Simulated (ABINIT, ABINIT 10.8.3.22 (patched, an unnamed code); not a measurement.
# NaMgF3 (Pm-3m): one start, several treatments of the self-energy

How much does the gap of NaMgF3 (Pm-3m) depend on the approximation to the self-energy?

Method: LDA and many-body steps on it, plane waves, in ABINIT 10.8.3.22 (patched build).

## 1. Set-up

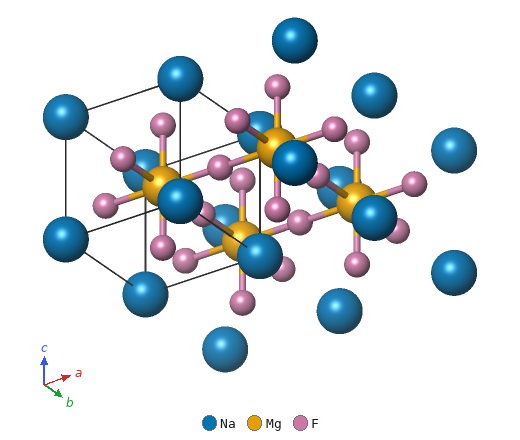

The starting structure, seen from a free direction (sodium blue, magnesium orange, fluorine pink). 2×2×1 cells are drawn. Some periodic images of atoms are drawn too.

The cell and positions are those that the Materials Project relaxed with its own functionals (PBE, PBE+U or r2SCAN), kept fixed.

## 2. Empty states on the mesh, 2×2×2 mesh, 132 bands

This step: ABINIT 10.8.3.22 (patched build); DFT, LDA, plane waves, norm-conserving pseudopotentials.

The sums over transitions need many empty states on a uniform mesh; this step solves for them.

run.abi reads:

```
acell 3*1.0 Angstrom
rprim 
  3.950839000000 0.000000000000 0.000000000000
  0.000000000000 3.950839000000 0.000000000000
  0.000000000000 0.000000000000 3.950839000000
ntypat 3
znucl 11 12 9
natom 5
typat 1 2 3 3 3
xred 
  0.000000000000 0.000000000000 0.000000000000
  0.500000000000 0.500000000000 0.500000000000
  0.500000000000 0.500000000000 0.000000000000
  0.500000000000 0.000000000000 0.500000000000
  0.000000000000 0.500000000000 0.500000000000
pp_dirpath "pseudos"
pseudos "Na.upf, Mg.upf, F.upf"
ecut 38
ngkpt 2 2 2
nshiftk 1
shiftk 0 0 0
kptopt 1
chksymbreak 0
iscf -2
irdden 1
istwfk *1
nband 132
nbdbuf 12
tolwfr 1e-09
nstep 60
prtvol 0
indata_prefix "in"
outdata_prefix "out"
tmpdata_prefix "tmp"
```

On the command line:

```sh
$ abinit run.abi > log
```

Numbers of over 12 decimals in the logs are rounded to 6 here.

What it wrote:

```text
.Version 10.8.3.22 of ABINIT. v10.8.2 released Aug 2026.

 Symmetries : space group Pm -3 m (#221); Bravais cP (primitive cubic)
[... echo of the input left out ...]
== DATASET  1 ==================================================================
-   mpi_nproc: 1, omp_nthreads: -1 (-1 if OMP is not activated)

--- !DatasetInfo
iteration_state: {dtset: 1, }
dimensions: {natom: 5, nkpt: 4, mband: 132, nsppol: 1, nspinor: 1, nspden: 1, mpw: 4700, }
cutoff_energies: {ecut:  38.0, pawecutdg:  -1.0, }
[...]
2.71947    2.71947    2.86449    2.90233    2.90233    2.90233    2.95833    2.95833
   2.95833    2.99764    3.00789    3.00789    3.00789    3.01231    3.01231    3.01231
   3.02216    3.02216    3.03758    3.03758
 prteigrs : prtvol=0 or 1, do not print more k-points.

== END DATASET(S) ==============================================================
================================================================================

 -outvars: echo values of variables after computation  --------
            nband         132
             nkpt           4
          spgroup         221
 [... the other variables as echoed above ...]

 Calculation completed.
```

Run time: 54 s. Hardware: 1 MPI rank of Arm Neoverse V2, shared host; peak memory 0.11 GiB.

Numbers from this step:

```
gap                                                           : 5.650 eV
k of the valence top                                          : 0.5, 0.5, 0.5
k of the conduction bottom                                    : 0, 0, 0
least direct gap                                              : 6.107 eV
k points computed                                             : 4
lowest point of the top converged band, above the valence top : 76.8599 eV
```

On this mesh the gap is 5.650 eV.

The density comes from a self-consistent run that is not shown.

## 3. Screening, 2×2×2 mesh, 60 bands, screening to 114.3 eV

The RPA dielectric matrix is built and inverted for each q.

This step: RPA screening on LDA, plane waves, norm-conserving pseudopotentials.

run.abi, as its differences from that of step 2:

```diff
@@ -23,10 +23,11 @@
 chksymbreak 0
-iscf -2
-irdden 1
 istwfk *1
-nband 132
-nbdbuf 12
-tolwfr 1e-09
-nstep 60
-prtvol 0
+occopt 1
+irdwfk 1
+optdriver 3
+nband 60
+ecuteps 4.2
+inclvkb 2
+awtr 1
+symchi 1
 indata_prefix "in"
```

On the command line:

```sh
$ abinit run.abi > log
```

What it wrote:

```text
.Version 10.8.3.22 of ABINIT. v10.8.2 released Aug 2026.

 Symmetries : space group Pm -3 m (#221); Bravais cP (primitive cubic)
[... echo of the input left out ...]
== DATASET  1 ==================================================================
-   mpi_nproc: 1, omp_nthreads: -1 (-1 if OMP is not activated)

--- !DatasetInfo
iteration_state: {dtset: 1, }
dimensions: {natom: 5, nkpt: 4, mband: 60, nsppol: 1, nspinor: 1, nspden: 1, mpw: 4700, }
cutoff_energies: {ecut:  38.0, pawecutdg:  -1.0, }
electrons: {nelect:   4.00000000E+01, charge:   0.00000000E+00, occopt:   1.00000000E+00, tsmear:   1.00000000E-02, }

 SCREENING: Calculation of the susceptibility and dielectric matrices

 Based on a program developped by R.W. Godby, V. Olevano, G. Onida, and L. Reining.
 Incorporated in ABINIT by V. Olevano, G.-M. Rignanese, and M. Torrent.
.Using double precision arithmetic ; gwpc =  8

[... cell and pseudopotentials left out ...]
--------------------------------------------------------------------------------

 ==== K-mesh for the wavefunctions ====
 Number of points in the irreducible wedge :     4
[... list of points left out ...]
 Together with 48 symmetry operations and time-reversal symmetry
 yields     8 points in the full Brillouin Zone.

 ==== Q-mesh for the screening function ====
 Number of points in the irreducible wedge :     4
[... list of points left out ...]
 Together with 48 symmetry operations and time-reversal symmetry
 yields     8 points in the full Brillouin Zone.

 setmesh: FFT mesh size selected  =    27x   27x   27
          total number of points  =        19683

 vcoul_init : cutoff-mode = AUXILIARY_FUNCTION
 q-points for optical limit:   1
     1)      0.000010    0.000020    0.000030

- screening: taking advantage of time-reversal symmetry
- Maximum band index for partially occupied states nbvw = 20
- Remaining bands to be divided among processors   nbcw = 40
- Number of bands treated by each node ~40

 Number of electrons calculated from density =   40.0000; Expected =   40.0000
 average of density, n =  0.096116
 r_s =    1.3543
 omega_plasma =   29.9057 [eV]

 calculating chi0 at frequencies [eV] :
  1    0.000000E+00    0.000000E+00
  2    0.000000E+00    2.990565E+01

--------------------------------------------------------------------------------
  q-point number  1        q = ( 0.000000, 0.000000, 0.000000) [r.l.u.]
--------------------------------------------------------------------------------
[... chi0 elements left out ...]
 For q-point:  0.000010 0.000020 0.000030
  dielectric constant =   1.9437
  dielectric constant without local fields =   2.0265

  Average fulfillment of the sum rule on Im[epsilon] for q-point    1 :     26.26  [%]
[... wings left out ...]
  q-point number  2        q = ( 0.500000, 0.000000, 0.000000) [r.l.u.]
--------------------------------------------------------------------------------
[... chi0 elements left out ...]
  Average fulfillment of the sum rule on Im[epsilon] for q-point    2 :     33.29  [%]

 [... 2 further q-points ...]
```

It took 11 s on 1 MPI rank; peak memory 0.21 GiB.

Numbers from this step:

```
ε∞ with local fields, on this mesh, along the program's q direction : 1.944
the same without local fields                                       : 2.026
plasma frequency                                                    : 29.91 eV
plane waves in the screening matrix                                 : 171
```

Local fields lower ε∞ by 4 %. On a Γ-centred mesh this coarse the value itself is usually too large, while a short band sum pulls it down.

## 4. G0W0, Godby-Needs plasmon pole

The self-energy is evaluated for the states that the input lists, and the levels follow from it, in one-shot runs by the linearised quasiparticle equation.

This step: G0W0 on LDA, plane waves, norm-conserving pseudopotentials.

run.abi, as its differences from that of step 3:

```diff
@@ -26,8 +26,17 @@
 irdwfk 1
-optdriver 3
+optdriver 4
 nband 60
+gwcalctyp 0
+ecutsigx 38
+symsigma 1
+nkptgw 2
+kptgw 
+  0.5000000000 0.5000000000 0.5000000000
+  0.0000000000 0.0000000000 0.0000000000
+bdgw 
+  18 24
+  18 22
 ecuteps 4.2
-inclvkb 2
-awtr 1
-symchi 1
+irdscr 1
+ppmodel 1
 indata_prefix "in"
```

On the command line:

```sh
$ abinit run.abi > log
```

What it wrote:

```text
.Version 10.8.3.22 of ABINIT. v10.8.2 released Aug 2026.

 Symmetries : space group Pm -3 m (#221); Bravais cP (primitive cubic)
[... echo of the input left out ...]
== DATASET  1 ==================================================================
-   mpi_nproc: 1, omp_nthreads: -1 (-1 if OMP is not activated)

--- !DatasetInfo
iteration_state: {dtset: 1, }
dimensions: {natom: 5, nkpt: 4, mband: 60, nsppol: 1, nspinor: 1, nspden: 1, mpw: 4700, }
cutoff_energies: {ecut:  38.0, pawecutdg:  -1.0, }
electrons: {nelect:   4.00000000E+01, charge:   0.00000000E+00, occopt:   1.00000000E+00, tsmear:   1.00000000E-02, }

 SIGMA: Calculation of the GW corrections

 Based on a program developped by R.W. Godby, V. Olevano, G. Onida, and L. Reining.
 Incorporated in ABINIT by V. Olevano, G.-M. Rignanese, and M. Torrent.
.Using double precision arithmetic ; gwpc =  8

[... cell and pseudopotentials left out ...]
--------------------------------------------------------------------------------

 ==== K-mesh for the wavefunctions ====
 Number of points in the irreducible wedge :     4
[... list of points left out ...]
 Together with 48 symmetry operations and time-reversal symmetry
 yields     8 points in the full Brillouin Zone.

 ==== Q-mesh for screening function ====
 Number of points in the irreducible wedge :     4
[... list of points left out ...]
 Together with 48 symmetry operations and time-reversal symmetry
 yields     8 points in the full Brillouin Zone.

 vcoul_init : cutoff-mode = AUXILIARY_FUNCTION
 q-points for optical limit:   1
     1)      0.000010    0.000020    0.000030
 setmesh: FFT mesh size selected  =    45x   45x   45
          total number of points  =        91125

 Number of electrons calculated from density =   40.0000; Expected =   40.0000
 average of density, n =  0.096116
 r_s =    1.3543
 omega_plasma =   29.9057 [eV]

 === KS Band Gaps ===
  >>>> For spin  1
   Minimum direct gap =   6.1069 [eV], located at k-point      :   0.0000  0.0000  0.0000
   Fundamental gap    =   5.6505 [eV], Top of valence bands at :   0.5000  0.5000  0.5000
                                       Bottom of conduction at :   0.0000  0.0000  0.0000
 SIGMA fundamental parameters:
 PLASMON POLE MODEL  1
 number of plane-waves for SigmaX                 4697
 number of plane-waves for SigmaC and W            171
 number of plane-waves for wavefunctions          4697
 number of bands                                    60
 number of independent spin polarizations            1
 number of spinorial components                      1
 number of k-points in IBZ                           4
 number of q-points in IBZ                           4
 number of symmetry operations                      48
 number of k-points in BZ                            8
 number of q-points in BZ                            8
 number of frequencies for dSigma/dE                 9
 frequency step for dSigma/dE [eV]                0.25
 number of omega for Sigma on real axis              0
 max omega for Sigma on real axis  [eV]           0.00
 zcut for avoiding poles [eV]                     0.10

 EPSILON^-1 parameters (SCR file):
 dimension of the eps^-1 matrix on file            171
 dimension of the eps^-1 matrix used               171
 number of plane-waves for wavefunctions          4697
 number of bands                                    60
 number of q-points in IBZ                           4
 number of frequencies                               2
 number of real frequencies                          1
 number of imag frequencies                          1

 matrix elements of self-energy operator (all in [eV])

 Perturbative Calculation

--- !SelfEnergy_ee
iteration_state: {dtset: 1, }
kpoint     : [   0.500,    0.500,    0.500, ]
spin       : 1
KS_gap     :    9.965
QP_gap     :   14.701
Delta_QP_KS:    4.736
data: !SigmaeeData |
     Band     E0 <VxcDFT>   SigX SigC(E0)      Z dSigC/dE  Sig(E)    E-E0       E
       18  -1.120 -22.707 -30.255   4.935   0.821  -0.217 -24.854  -2.147  -3.267
       19  -1.120 -22.707 -30.255   4.935   0.821  -0.217 -24.854  -2.147  -3.267
       20  -1.120 -22.707 -30.255   4.935   0.821  -0.217 -24.854  -2.147  -3.267
       21   8.845  -8.476  -3.052  -2.566   0.906  -0.104  -5.887   2.589  11.434
       22  11.369 -10.675  -4.721  -2.708   0.895  -0.117  -7.770   2.905  14.274
       23  11.369 -10.675  -4.721  -2.708   0.895  -0.117  -7.770   2.905  14.274
[...]
--- !SelfEnergy_ee
iteration_state: {dtset: 1, }
kpoint     : [   0.000,    0.000,    0.000, ]
spin       : 1
KS_gap     :    6.107
QP_gap     :   10.615
Delta_QP_KS:    4.508
data: !SigmaeeData |
     Band     E0 <VxcDFT>   SigX SigC(E0)      Z dSigC/dE  Sig(E)    E-E0       E
[...]
20  -1.576 -22.397 -29.913   4.860   0.823  -0.215 -24.583  -2.186  -3.763
       21   4.530 -10.163  -5.208  -2.377   0.901  -0.110  -7.840   2.322   6.853
       22  11.776 -12.005  -5.502  -2.811   0.897  -0.115  -8.695   3.310  15.086

== END DATASET(S) ==============================================================
================================================================================

 -outvars: echo values of variables after computation  --------
           etotal      0.0000000000E+00
            nband          60
             nkpt           4
          spgroup         221
 [... the other variables as echoed above ...]

 Calculation completed.
```

It took 6.5 s on 1 MPI rank; peak memory 0.25 GiB.

This step gave:

```
G0W0 gap on the points computed              : 10.12 eV
starting gap on the mesh                     : 5.650 eV
k of the valence top                         : 0.5, 0.5, 0.5
k of the conduction bottom                   : 0, 0, 0
Z at the valence top                         : 0.821
Z at the conduction bottom                   : 0.901
least direct G0W0 gap on the computed points : 10.62 eV
```

The gap on the mesh goes from 5.65 eV to 10.12 eV, a correction of +4.47 eV.

## 5. G0W0, Engel-Farid plasmon pole

run.abi, as its differences from that of step 4:

```diff
@@ -40,3 +40,3 @@
 irdscr 1
-ppmodel 1
+ppmodel 4
 indata_prefix "in"
```

On the command line:

```sh
$ abinit run.abi > log
```

What it wrote:

```text
.Version 10.8.3.22 of ABINIT. v10.8.2 released Aug 2026.

 Symmetries : space group Pm -3 m (#221); Bravais cP (primitive cubic)
[... echo of the input left out ...]
== DATASET  1 ==================================================================
-   mpi_nproc: 1, omp_nthreads: -1 (-1 if OMP is not activated)

--- !DatasetInfo
iteration_state: {dtset: 1, }
dimensions: {natom: 5, nkpt: 4, mband: 60, nsppol: 1, nspinor: 1, nspden: 1, mpw: 4700, }
cutoff_energies: {ecut:  38.0, pawecutdg:  -1.0, }
electrons: {nelect:   4.00000000E+01, charge:   0.00000000E+00, occopt:   1.00000000E+00, tsmear:   1.00000000E-02, }

 SIGMA: Calculation of the GW corrections

 Based on a program developped by R.W. Godby, V. Olevano, G. Onida, and L. Reining.
 Incorporated in ABINIT by V. Olevano, G.-M. Rignanese, and M. Torrent.
.Using double precision arithmetic ; gwpc =  8

[... cell and pseudopotentials left out ...]
--------------------------------------------------------------------------------

 ==== K-mesh for the wavefunctions ====
 Number of points in the irreducible wedge :     4
[... list of points left out ...]
 Together with 48 symmetry operations and time-reversal symmetry
 yields     8 points in the full Brillouin Zone.

 ==== Q-mesh for screening function ====
 Number of points in the irreducible wedge :     4
[... list of points left out ...]
 Together with 48 symmetry operations and time-reversal symmetry
 yields     8 points in the full Brillouin Zone.

 vcoul_init : cutoff-mode = AUXILIARY_FUNCTION
 q-points for optical limit:   1
     1)      0.000010    0.000020    0.000030
 setmesh: FFT mesh size selected  =    45x   45x   45
          total number of points  =        91125

 Number of electrons calculated from density =   40.0000; Expected =   40.0000
[...]
number of omega for Sigma on real axis              0
 max omega for Sigma on real axis  [eV]           0.00
 zcut for avoiding poles [eV]                     0.10

 EPSILON^-1 parameters (SCR file):
 dimension of the eps^-1 matrix on file            171
 dimension of the eps^-1 matrix used               171
 number of plane-waves for wavefunctions          4697
 number of bands                                    60
 number of q-points in IBZ                           4
 number of frequencies                               2
 number of real frequencies                          1
 number of imag frequencies                          1

 matrix elements of self-energy operator (all in [eV])

 Perturbative Calculation

--- !SelfEnergy_ee
iteration_state: {dtset: 1, }
kpoint     : [   0.500,    0.500,    0.500, ]
spin       : 1
KS_gap     :    9.965
QP_gap     :   14.726
Delta_QP_KS:    4.761
data: !SigmaeeData |
     Band     E0 <VxcDFT>   SigX SigC(E0)      Z dSigC/dE  Sig(E)    E-E0       E
       18  -1.120 -22.707 -30.255   4.951   0.841  -0.189 -24.892  -2.186  -3.306
       19  -1.120 -22.707 -30.255   4.951   0.841  -0.189 -24.892  -2.186  -3.306
       20  -1.120 -22.707 -30.255   4.951   0.841  -0.189 -24.892  -2.186  -3.306
[...]
--- !SelfEnergy_ee
iteration_state: {dtset: 1, }
kpoint     : [   0.000,    0.000,    0.000, ]
spin       : 1
KS_gap     :    6.107
QP_gap     :   10.621
Delta_QP_KS:    4.514
data: !SigmaeeData |
     Band     E0 <VxcDFT>   SigX SigC(E0)      Z dSigC/dE  Sig(E)    E-E0       E
[...]
21   4.530 -10.163  -5.208  -2.456   0.913  -0.095  -7.880   2.282   6.813
       22  11.776 -12.005  -5.502  -2.870   0.911  -0.097  -8.694   3.310  15.086

== END DATASET(S) ==============================================================
================================================================================

 -outvars: echo values of variables after computation  --------
           etotal      0.0000000000E+00
            nband          60
             nkpt           4
          spgroup         221
 [... the other variables as echoed above ...]

 Calculation completed.
```

It took 4.3 s on 1 MPI rank; peak memory 0.25 GiB.

Numbers from this step:

- G0W0 gap on the points computed: 10.12 eV
- starting gap on the mesh: 5.650 eV
- k of the valence top: 0.5, 0.5, 0.5
- k of the conduction bottom: 0, 0, 0
- Z at the valence top: 0.841
- Z at the conduction bottom: 0.913
- least direct G0W0 gap on the computed points: 10.62 eV

Against G0W0 in ABINIT (2×2×2 mesh, 60 bands, screening to 114.3 eV, Godby-Needs plasmon pole), the gap moves by −0.001 eV.

## 6. G0W0, von der Linden-Horsch plasmon pole

run.abi, as its differences from that of step 5:

```diff
@@ -40,3 +40,3 @@
 irdscr 1
-ppmodel 4
+ppmodel 3
 indata_prefix "in"
```

On the command line:

```sh
$ abinit run.abi > log
```

What it wrote:

```text
.Version 10.8.3.22 of ABINIT. v10.8.2 released Aug 2026.

 Symmetries : space group Pm -3 m (#221); Bravais cP (primitive cubic)
[... echo of the input left out ...]
== DATASET  1 ==================================================================
-   mpi_nproc: 1, omp_nthreads: -1 (-1 if OMP is not activated)

--- !DatasetInfo
iteration_state: {dtset: 1, }
dimensions: {natom: 5, nkpt: 4, mband: 60, nsppol: 1, nspinor: 1, nspden: 1, mpw: 4700, }
cutoff_energies: {ecut:  38.0, pawecutdg:  -1.0, }
[...]
Band     E0 <VxcDFT>   SigX SigC(E0)      Z dSigC/dE  Sig(E)    E-E0       E
[...]
21   4.530 -10.163  -5.208  -2.546   0.943  -0.061  -7.892   2.270   6.801
       22  11.776 -12.005  -5.502  -2.931   0.942  -0.062  -8.642   3.363  15.139

== END DATASET(S) ==============================================================
================================================================================

 -outvars: echo values of variables after computation  --------
           etotal      0.0000000000E+00
            nband          60
             nkpt           4
          spgroup         221
 [... the other variables as echoed above ...]

 Calculation completed.
```

Elapsed: 4.3 s, on 1 MPI rank; peak memory 0.25 GiB.

Numbers from this step:

| Quantity | Value |
| --- | --- |
| G0W0 gap on the points computed | 10.30 eV |
| starting gap on the mesh | 5.650 eV |
| k of the valence top | 0.5, 0.5, 0.5 |
| k of the conduction bottom | 0, 0, 0 |
| least direct G0W0 gap on the computed points | 10.81 eV |

Against G0W0 in ABINIT (2×2×2 mesh, 60 bands, screening to 114.3 eV, Godby-Needs plasmon pole), the gap moves by +0.182 eV.

(Continued in part 2 of 2.)

[Paths, hosts, dates, memory and timing lines, banners, echoed tables and standing remarks are left out of the program output.]

[Logs are printed without paths, hosts, clocks, repeated set-up lines and the standing remarks that a program may print on its own settings, such as how far it seeks lower states.]

[Runs of the session that timed out or met a known fault of the program may be left out.]

[Hosts, paths, dates, database ids (printed as entryN), source tags and the programs' standing remarks are cut or masked in the printed files.]

[G0W0 gaps are taken among the corrected bands and points alone; a level outside them can change the order at an edge.]

[Where the unnamed code stands beside ABINIT at settings called matched, ABINIT's density can come from a denser mesh and the files from another edition; pairs whose starting gaps differed by over 0.03 eV were left out, so agreement reads better than it is.]
